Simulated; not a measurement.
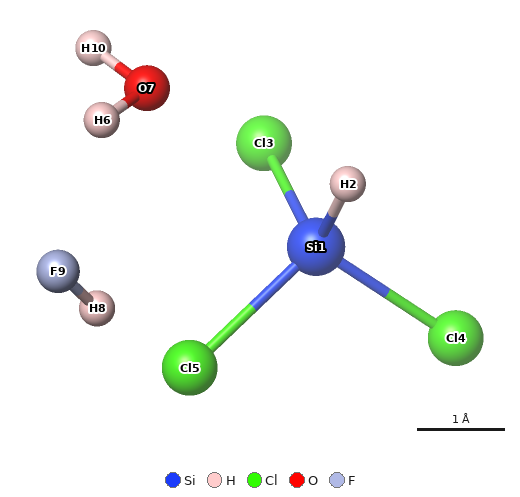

Figure 1. The starting structure (ball-and-stick view, seen at a tilt; atoms are numbered from 1 in the order of the input).

# Nudged elastic band of SiH₄Cl₃OF

System: SiH₄Cl₃OF.
Method: RKS PBE0-D4/def2-SVP.

Figures and captions count atoms from 1; the log counts them from 0 in places.

## The input
```yaml
crystal:
  periodic: [false, false, false]
  atoms:
    - {symbol: Si, position_ang: [-0.301396, -1.557899, 0.060651]}
    - {symbol: H, position_ang: [0.900356, -1.189051, 0.805643]}
    - {symbol: Cl, position_ang: [-0.001262, -1.743273, -1.935281]}
    - {symbol: Cl, position_ang: [-0.980910, -3.347410, 0.755890]}
    - {symbol: Cl, position_ang: [-1.825644, -0.210520, 0.403074]}
    - {symbol: H, position_ang: [1.007729, 1.736794, -0.103122]}
    - {symbol: O, position_ang: [1.220806, 0.944082, -0.609410]}
    - {symbol: H, position_ang: [-0.873406, 1.688611, 1.007198]}
    - {symbol: F, position_ang: [-0.374452, 2.464336, 1.145390]}
    - {symbol: H, position_ang: [1.228180, 1.214430, -1.530034]}
basis:
  gaussian: {orbitals: def2-SVP}
hamiltonian: {xc: pbe0, dispersion: d4}
neb:
  images: 5
  climbing: true
  max_iterations: 40
  initial_path: idpp
  final_atoms:
    - {symbol: Si, position_ang: [-0.273159, -1.019539, -0.951157]}
    - {symbol: H, position_ang: [-0.457949, 0.151675, 2.673215]}
    - {symbol: Cl, position_ang: [-0.021307, -1.751965, -2.820919]}
    - {symbol: Cl, position_ang: [0.037559, -2.517352, 0.372783]}
    - {symbol: Cl, position_ang: [-2.105759, -0.228329, -0.729135]}
    - {symbol: H, position_ang: [0.415514, 1.755729, 0.037352]}
    - {symbol: O, position_ang: [0.778136, 0.204058, -0.683860]}
    - {symbol: H, position_ang: [-0.355681, 0.824830, 2.365555]}
    - {symbol: F, position_ang: [0.263759, 2.566862, 0.474400]}
    - {symbol: H, position_ang: [1.718888, 0.014133, -0.738233]}
```

Hardware: 8 threads of Arm Neoverse V1, 23 GiB of memory available, shared host.

Command:
```bash
dft run in.yaml --threads 8 --pin off --events-out ev --progress --plain --max-ram 19148MiB
```

## Output
```
Functional definition: PBE0
  name "PBE0"
  cite "Adamo & Barone, J. Chem. Phys. 110, 6158 (1999) doi:10.1063/1.478522"
  cite "Perdew, Burke & Ernzerhof, Phys. Rev. Lett. 77, 3865 (1996) doi:10.1103/PhysRevLett.77.3865"
  parent pbe
  parameter a = 0.25
  parameter kappa = 0.804
  parameter beta = 0.06672455060314922
  exchange = (1 - a)*pbe_x(kappa = kappa, mu = beta*pi^2/3) + a*exact_x
  correlation = pbe_c(beta = beta)
1195 factors; integrals over basis functions are off by at most 4.2e-4 eV
mean field evaluation 1: about -50235.9051 eV, gradient 5.2e1 eV
mean field evaluation 2: about -50232.5175 eV, gradient 6.8e1 eV
mean field evaluation 4: about -50240.4276 eV, gradient 1.9e0 eV
mean field evaluation 8: about -50240.4477 eV, gradient 4.2e-2 eV
mean field evaluation 16: about -50240.4477 eV, gradient 1.4e-5 eV
mean field -50240.44769488 eV, -1846.3023985882 hartree, gradient 1.4e-5 eV, S^2 0.000000; 0 other end points of the search recorded, 0 dependent functions left out
the calculation of the forces begins
reference -50240.44771840 eV, -1846.3023994528 hartree; 43, 43 occupied and 77, 77 virtual orbitals, 1195 factors
1201 factors; integrals over basis functions are off by at most 1.1e-3 eV
mean field evaluation 32: about -50240.9952 eV, gradient 4.8e-5 eV
mean field -50240.99524679 eV, -1846.3225207498 hartree, gradient 4.8e-5 eV, S^2 0.000000; 0 other end points of the search recorded, 0 dependent functions left out
[... from here on the field's lines of each further geometry are left out, up to the last ...]
WARN: NEB end point (image 0): max|allowed force component| = 3.437e-1 eV/Å (the criterion of neb.relax_end_points is 1.000e-2). That is over neb.f_tol: it is no minimum, so the barrier can be far off. Relax it first
WARN: NEB end point (image 6): max|allowed force component| = 5.150e-1 eV/Å (the criterion of neb.relax_end_points is 1.000e-2). That is over neb.f_tol: it is no minimum, so the barrier can be far off. Relax it first
NEB iter   1: max|band force component| = 5.043e0 eV/Å  barrier→ = 8.2154 eV  barrier← = 8.7778 eV  Δτ_max = 0.2000 Å  (195 SCF iters)
NEB iter   2: max|band force component| = 5.074e0 eV/Å  barrier→ = 6.4004 eV  barrier← = 6.9628 eV  Δτ_max = 0.2000 Å  (151 SCF iters)
NEB iter   3: max|band force component| = 1.211e1 eV/Å  barrier→ = 4.5003 eV  barrier← = 5.0627 eV  Δτ_max = 0.1011 Å  (161 SCF iters)
NEB iter   4: max|band force component| = 2.883e0 eV/Å  barrier→ = 3.5248 eV  barrier← = 4.0872 eV  Δτ_max = 0.2000 Å  (146 SCF iters)
NEB iter   5: max|band force component| = 7.248e0 eV/Å  barrier→ = 3.1642 eV  barrier← = 3.7267 eV  Δτ_max = 0.1017 Å  (149 SCF iters)
NEB iter   6: max|band force component| = 1.545e0 eV/Å  barrier→ = 2.3964 eV  barrier← = 2.9588 eV  Δτ_max = 0.2000 Å  (142 SCF iters)
NEB iter   7: max|band force component| = 1.327e0 eV/Å  barrier→ = 1.5497 eV  barrier← = 2.1121 eV  Δτ_max = 0.2000 Å  (143 SCF iters)
NEB iter   8: max|band force component| = 1.338e0 eV/Å  barrier→ = 0.8655 eV  barrier← = 1.4279 eV  Δτ_max = 0.1030 Å  (141 SCF iters)
NEB iter   9: max|band force component| = 6.273e-1 eV/Å  barrier→ = 0.6929 eV  barrier← = 1.2553 eV  CI = image 3  Δτ_max = 0.1951 Å  (142 SCF iters)
NEB iter  10: max|band force component| = 8.655e-1 eV/Å  barrier→ = 0.7469 eV  barrier← = 1.3093 eV  CI = image 3  Δτ_max = 0.1010 Å  (144 SCF iters)
NEB iter  11: max|band force component| = 6.480e-1 eV/Å  barrier→ = 0.6948 eV  barrier← = 1.2572 eV  CI = image 3  Δτ_max = 0.2000 Å  (143 SCF iters)
NEB iter  12: max|band force component| = 6.994e-1 eV/Å  barrier→ = 0.7437 eV  barrier← = 1.3061 eV  CI = image 3  Δτ_max = 0.1002 Å  (141 SCF iters)
NEB iter  13: max|band force component| = 5.911e-1 eV/Å  barrier→ = 0.7450 eV  barrier← = 1.3075 eV  CI = image 3  Δτ_max = 0.2000 Å  (145 SCF iters)
NEB iter  14: max|band force component| = 5.750e-1 eV/Å  barrier→ = 0.7997 eV  barrier← = 1.3621 eV  CI = image 3  Δτ_max = 0.2000 Å  (143 SCF iters)
NEB iter  15: max|band force component| = 5.660e-1 eV/Å  barrier→ = 0.8496 eV  barrier← = 1.4121 eV  CI = image 3  Δτ_max = 0.1562 Å  (144 SCF iters)
NEB iter  16: max|band force component| = 6.502e-1 eV/Å  barrier→ = 0.8768 eV  barrier← = 1.4392 eV  CI = image 3  Δτ_max = 0.0970 Å  (140 SCF iters)
NEB iter  17: max|band force component| = 4.141e-1 eV/Å  barrier→ = 0.9021 eV  barrier← = 1.4645 eV  CI = image 3  Δτ_max = 0.0672 Å  (141 SCF iters)
NEB iter  18: max|band force component| = 3.688e-1 eV/Å  barrier→ = 0.9058 eV  barrier← = 1.4682 eV  CI = image 3  Δτ_max = 0.0696 Å  (143 SCF iters)
NEB iter  19: max|band force component| = 1.744e-1 eV/Å  barrier→ = 0.8838 eV  barrier← = 1.4463 eV  CI = image 3  Δτ_max = 0.0562 Å  (142 SCF iters)
NEB iter  20: max|band force component| = 1.961e-1 eV/Å  barrier→ = 0.8727 eV  barrier← = 1.4351 eV  CI = image 3  Δτ_max = 0.0283 Å  (141 SCF iters)
NEB iter  21: max|band force component| = 1.528e-1 eV/Å  barrier→ = 0.8710 eV  barrier← = 1.4335 eV  CI = image 3  Δτ_max = 0.0567 Å  (143 SCF iters)
NEB iter  22: max|band force component| = 8.572e-2 eV/Å  barrier→ = 0.8694 eV  barrier← = 1.4319 eV  CI = image 3  Δτ_max = 0.0516 Å  (140 SCF iters)
NEB iter  23: max|band force component| = 6.180e-2 eV/Å  barrier→ = 0.8691 eV  barrier← = 1.4315 eV  CI = image 3  Δτ_max = 0.0352 Å  (133 SCF iters)
the calculation of the forces begins
reference -50240.99257437 eV, -1846.3224225403 hartree; 43, 43 occupied and 77, 77 virtual orbitals, 1200 factors
these checks for a lower state are left out or cut short: stability, starts, cluster_reference, orbital_swaps, neighbouring_geometries, increment
1198 factors; integrals over basis functions are off by at most 1.1e-3 eV
mean field -50239.55892862 eV, -1846.2697370305 hartree, gradient 1.5e-6 eV, S^2 0.000000; 0 other end points of the search recorded, 0 dependent functions left out
the calculation of the forces begins
reference -50239.55895032 eV, -1846.2697378282 hartree; 43, 43 occupied and 77, 77 virtual orbitals, 1198 factors
NEB iter  24: max|band force component| = 2.933e-2 eV/Å  barrier→ = 0.8690 eV  barrier← = 1.4314 eV  CI = image 3  CI's point: of a kind that is not told: the force calls were inconclusive, a negative curvature could not be distinguished from the path's own, the only one lies far off the path, or fixed occupations may fill a level only in part  Δτ_max = 0.0000 Å  (1012 SCF iters)
```

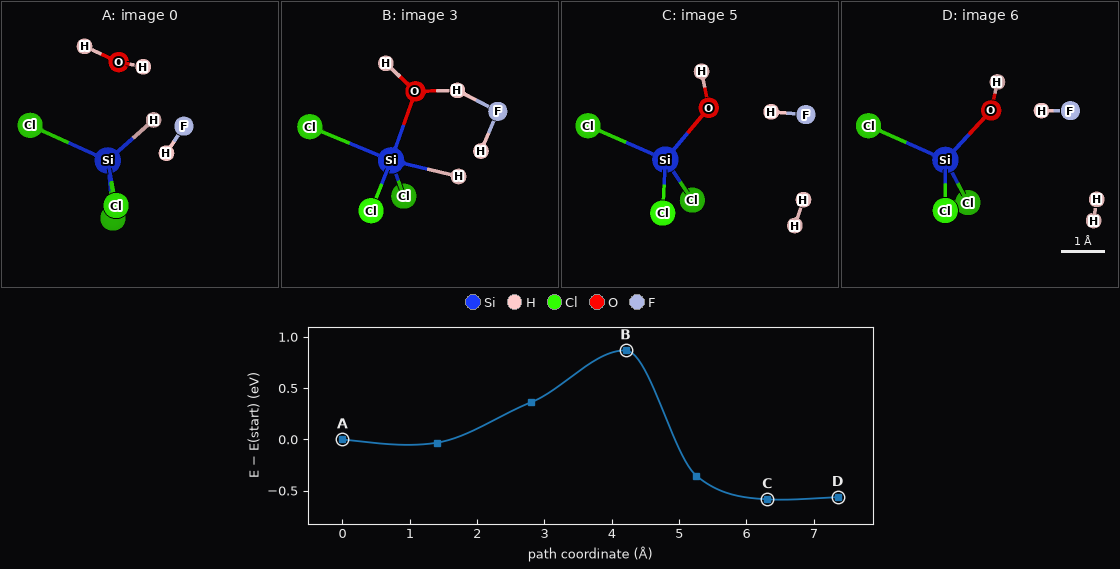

Figure 2. Images of the last band (counted from 0; ball-and-stick, seen at a tilt) above the energy along the path; the line is a cubic interpolation that uses the forces. The highest image is number 3, 0.869 eV above the start and 1.431 eV above the end (the climbing image); the end lies 0.562 eV below the start. The path is 7.36 Å long. The band converged in 24 iterations. The end points carry forces over 0.1 eV/Å, so they aren't fully relaxed minima and the barriers are approximate.

```
Total energy: -50239.83166261 eV, -1846.2797598199 hartree
Atom 0 at    -0.491292    -0.712848    -0.224399 Å, force     0.015353    -0.008089    -0.008864 eV/Å
Atom 1 at    -0.233135    -0.142958     1.322409 Å, force    -0.001829    -0.009474    -0.004028 eV/Å
Atom 2 at    -0.512128    -1.317356    -2.260238 Å, force    -0.004892     0.010129    -0.007639 eV/Å
Atom 3 at    -0.080234    -2.555447     0.604867 Å, force     0.000794     0.003581     0.017923 eV/Å
Atom 4 at    -2.401060     0.054365    -0.122499 Å, force    -0.009104     0.003012     0.003560 eV/Å
Atom 5 at     0.963725     1.247793     0.188641 Å, force    -0.005544     0.004523     0.021449 eV/Å
Atom 6 at     0.827532     0.412428    -0.607417 Å, force    -0.005377    -0.017036    -0.027614 eV/Å
Atom 7 at     0.158307     0.764458     1.421292 Å, force    -0.003943    -0.002441     0.005742 eV/Å
Atom 8 at     0.766803     1.737745     1.233219 Å, force     0.006311     0.012358    -0.004102 eV/Å
Atom 9 at     1.001485     0.511919    -1.555875 Å, force     0.008230     0.003437     0.003574 eV/Å
Dipole moment:     0.410427     0.392024    -0.095861 e Å
```

## The last band as extended XYZ (Å, eV, eV/Å)
```
10
Properties=species:S:1:pos:R:3:forces:R:3 image=0 energy=-50240.70063
Si   -0.3014   -1.5579    0.0607    0.2904   0.1591   0.1173
H     0.9004   -1.1891    0.8056    0.1146   0.0249   0.0805
Cl   -0.0013   -1.7433   -1.9353    0.0238  -0.0211  -0.3437
Cl   -0.9809   -3.3474    0.7559   -0.1244  -0.2670   0.0929
Cl   -1.8256   -0.2105    0.4031   -0.2476   0.1835   0.0301
H     1.0077    1.7368   -0.1031   -0.1383   0.1382   0.0615
O     1.2208    0.9441   -0.6094    0.0395  -0.3164   0.1484
H    -0.8734    1.6886    1.0072    0.0451   0.0441  -0.0183
F    -0.3745    2.4643    1.1454    0.0503  -0.0548  -0.0635
H     1.2282    1.2144   -1.5300   -0.0535   0.1095  -0.1052
10
Properties=species:S:1:pos:R:3:forces:R:3 image=1 energy=-50240.73249
Si   -0.2080   -1.1982   -0.0456    0.0078  -0.0291   0.0106
H     0.8200   -0.8969    0.9597    0.0620  -0.0501  -0.0253
Cl    0.2234   -1.7646   -1.9747   -0.0002  -0.0125   0.0049
Cl   -1.0616   -2.9236    0.7327   -0.0397  -0.0089  -0.0043
Cl   -1.8352    0.1324    0.0136    0.0331   0.0190   0.0399
H     0.8761    1.3966   -0.0848    0.0123   0.0023   0.0012
O     0.9779    0.7013   -0.7598    0.0182   0.0138  -0.0015
H    -0.6452    1.4950    1.3081   -0.0615   0.0386  -0.0336
F     0.1457    1.9724    1.4529   -0.0172   0.0043   0.0038
H     0.7068    1.0857   -1.6020   -0.0148   0.0226   0.0041
10
Properties=species:S:1:pos:R:3:forces:R:3 image=2 energy=-50240.33709
Si   -0.3899   -0.9573   -0.1164    0.0127  -0.0722   0.0262
H     0.2514   -0.4599    1.1429    0.1214  -0.0654  -0.0443
Cl    0.0140   -1.6107   -2.0667    0.0823  -0.0380   0.0399
Cl   -0.7231   -2.8449    0.7099   -0.1677  -0.0739   0.0075
Cl   -2.1915    0.0510   -0.2251    0.0473   0.0222   0.0005
H     0.8267    1.3694   -0.1289   -0.0078   0.0106  -0.0786
O     0.8240    0.5979   -0.7354   -0.0085   0.0596  -0.0278
H     0.1094    1.0744    1.6508    0.0143   0.0631   0.0577
F     0.4533    1.9195    1.4333   -0.0446   0.0205   0.0540
H     0.8256    0.8609   -1.6644   -0.0494   0.0733  -0.0350
10
Properties=species:S:1:pos:R:3:forces:R:3 image=3 energy=-50239.83164
Si   -0.4913   -0.7128   -0.2244    0.0154  -0.0081  -0.0089
H    -0.2331   -0.1430    1.3224   -0.0018  -0.0095  -0.0040
Cl   -0.5121   -1.3174   -2.2602   -0.0049   0.0101  -0.0076
Cl   -0.0802   -2.5554    0.6049    0.0008   0.0036   0.0179
Cl   -2.4011    0.0544   -0.1225   -0.0091   0.0030   0.0036
H     0.9637    1.2478    0.1886   -0.0055   0.0045   0.0214
O     0.8275    0.4124   -0.6074   -0.0054  -0.0170  -0.0276
H     0.1583    0.7645    1.4213   -0.0039  -0.0024   0.0057
F     0.7668    1.7377    1.2332    0.0063   0.0124  -0.0041
H     1.0015    0.5119   -1.5559    0.0082   0.0034   0.0036
10
Properties=species:S:1:pos:R:3:forces:R:3 image=4 energy=-50241.05468
Si   -0.5337   -0.8255   -0.6326   -0.0342  -0.0833  -0.2387
H    -0.2194   -0.1457    1.8201    0.0003   0.0073   0.2983
Cl   -0.6613   -1.4473   -2.5749   -0.0709  -0.1015  -0.2031
Cl   -0.1108   -2.4521    0.5111   -0.0149   0.0767  -0.0292
Cl   -2.3069    0.0253   -0.1304    0.0668  -0.0334  -0.0079
H     1.0010    1.4570    0.3951    0.0175   0.1302   0.1216
O     0.7227    0.2678   -0.6657   -0.0683  -0.0843  -0.0385
H     0.0664    0.5582    1.7617   -0.0673  -0.1136   0.1977
F     1.0188    2.1031    1.0797    0.1391   0.2343  -0.1023
H     1.0231    0.4594   -1.5641    0.0319  -0.0324   0.0020
10
Properties=species:S:1:pos:R:3:forces:R:3 image=5 energy=-50241.28431
Si   -0.5914   -0.8120   -0.9084    0.0022   0.0034  -0.0122
H    -0.1922   -0.1650    2.4775    0.0057   0.0019   0.0275
Cl   -0.8349   -1.3982   -2.8471   -0.0018  -0.0004  -0.0074
Cl   -0.0785   -2.4297    0.2099   -0.0003  -0.0036  -0.0135
Cl   -2.2803    0.0370   -0.1893   -0.0053   0.0014  -0.0050
H     0.8852    1.5265    0.3535   -0.0105   0.0065  -0.0067
O     0.5974    0.3406   -0.8630   -0.0046  -0.0035   0.0019
H     0.1368    0.4846    2.2544    0.0031  -0.0016   0.0210
F     1.0637    2.1340    1.0404    0.0020   0.0087  -0.0082
H     1.2943    0.2824   -1.5277    0.0095  -0.0128   0.0025
10
Properties=species:S:1:pos:R:3:forces:R:3 image=6 energy=-50241.26306
Si   -0.6248   -0.7292   -1.0472   -0.2817  -0.1935  -0.0417
H     0.0389   -0.3701    2.6908   -0.1209  -0.4663   0.1373
Cl   -0.8413   -1.0625   -3.0316   -0.0382  -0.0438  -0.3137
Cl   -0.3955   -2.5114   -0.1177    0.0360  -0.2772   0.1610
Cl   -2.2018    0.2721   -0.3096   -0.2800   0.1623   0.1193
H     0.7527    1.6166    0.2768   -0.0042   0.0681   0.0384
O     0.6762    0.2245   -0.7792    0.3815   0.4000   0.1457
H     0.2180    0.3295    2.4993    0.1394   0.5150  -0.2029
F     0.8393    2.3252    0.8788   -0.0257  -0.1406  -0.0058
H     1.5383   -0.0945   -1.0604    0.1939  -0.0240  -0.0375
```

## Key numbers

```tsv
quantity	value
outcome	converged
highest image above the start	0.869 eV
highest image above the end	1.431 eV
dipole moment (one image of the band)	2.76 D
wall time	3 min (CPU time 21 min)
peak memory	0.58 GiB
```
